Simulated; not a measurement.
# Neighbours in Y₂MgSe₄, shell by shell

Y₂MgSe₄, cubic, space group Fd3̄m (No. 227), a = 11.634 Å. This is the relaxed structure, by r²SCAN.

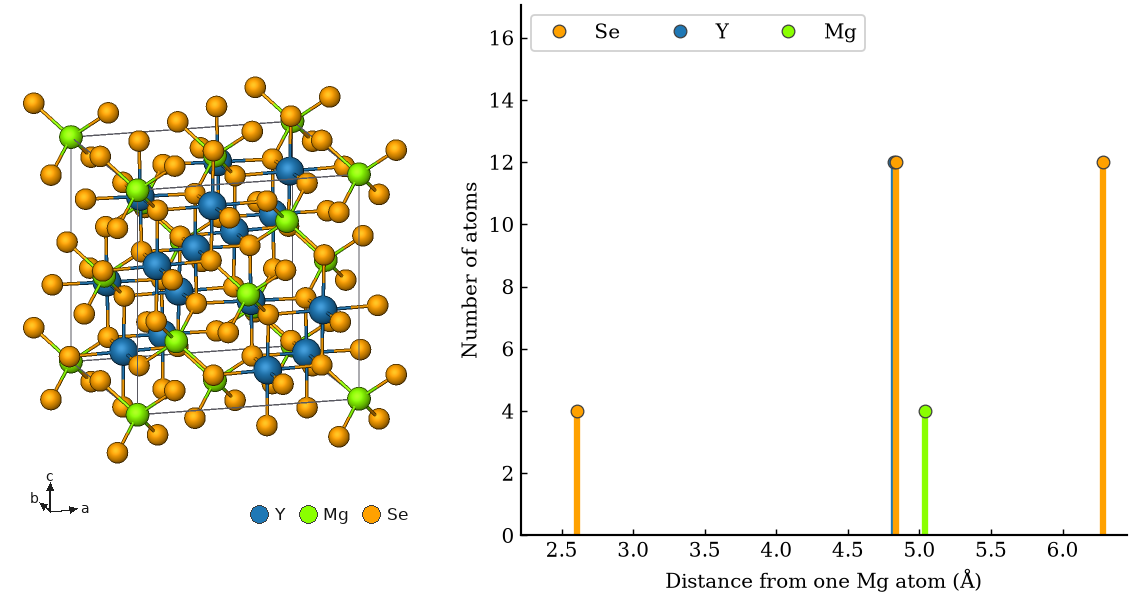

Counting outward from one Mg, the atoms come in shells: 4 Se at 2.61 Å, 12 Y at 4.82 Å, 12 Se at 4.84 Å and 4 Mg at 5.04 Å. A pair distribution function has its peaks at these distances, each broadened by the atoms' motion. The nearest other Mg atoms lie 5.04 Å away, 1.93 times as far as the first shell.

| distance (Å) | element | atoms |
| --- | --- | --- |
| 2.605 | Se | 4 |
| 4.823 | Y | 12 |
| 4.839 | Se | 12 |
| 5.038 | Mg | 4 |
| 6.282 | Se | 12 |

Whether Y₂MgSe₄ takes this structure at room conditions isn't tested here.

Measured cost: 38 s on 4 threads of Arm Neoverse V2, shared host (cell relaxation, r2SCAN, Y2MgSe4, 14 atoms, k-mesh 4×4×4, cutoff 500 eV).
